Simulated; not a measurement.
# AlGaN₂: conductivity and thermopower by direction

AlGaN₂ (space group P3m1, No. 156), with a = 3.119 Å and c = 5.053 Å. The plot compares the c axis with directions perpendicular to it, at 300 K. Bands from the unnamed code (LDA, 18 × 18 × 10 k-points) were interpolated to a fine mesh. The curves assume rigid bands and one relaxation time τ for all carriers.

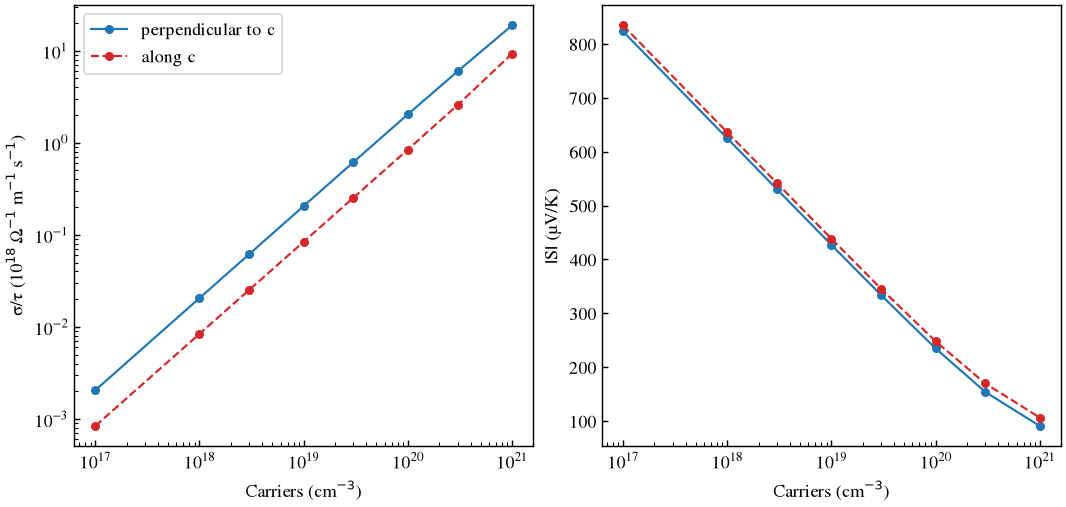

At 10²⁰ holes per cm³ σ/τ is 2.4 times as large perpendicular to c as along it, while |S| differs by 13 µV/K (235 perpendicular to c, 248 along it). That is typical of a band with unequal masses: the masses set the conductivity in each direction, while the Seebeck coefficient depends mainly on where the Fermi level lies. The ratio is that of σ/τ; a relaxation time that depends on direction would change it. The run says nothing on whether this crystal structure is the stable one.

Unless a measurement is named, the values are calculated.

Measured cost of this study's runs, whether or not they are used above (unnamed code, LDA, AlGaN2, 4 atoms, cutoff 420 eV), all on 2 threads of Arm Neoverse V2, shared host:

| run | k-mesh | dense mesh | runs | wall time |
| --- | --- | --- | --- | --- |
| SCF | 6×6×4 | – | 1 | 1.4 s |
| cell relaxation | 9×9×6 | – | 2 | 6.8 to 20 s each |
| SCF, dense-mesh levels and bands, from a saved state | 9×9×6 | 18×18×10 | 1 | 13 s |
| SCF and states at listed k-points, from a saved state | 9×9×6 | – | 1 | 5.9 s |
